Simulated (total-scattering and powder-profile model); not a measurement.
# From distances to a structure

The pair distribution function below belongs to carbon. It was computed for X-rays, with data up to Q = 18 Å⁻¹. What is the structure, and how long is the edge of its cell?

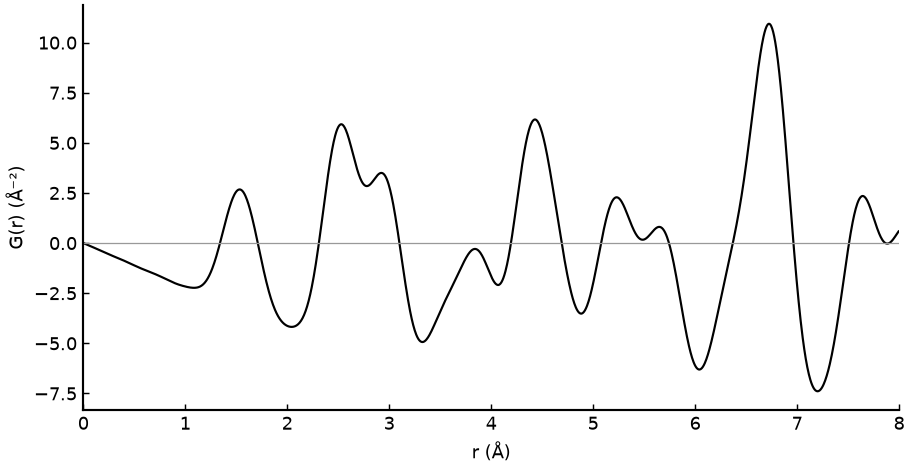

**Solution.** The first three peaks stand at 1.53 Å, 2.53 Å and 2.92 Å, in the ratio 1 : 1.65 : 1.91. That ratio, 1 : √(8/3) : √(11/3), fits the diamond structure, in which each atom has four neighbours. The edge is a = 4r₁/√3 = 3.53 Å; the structure of C used for the curve has 3.567 Å.
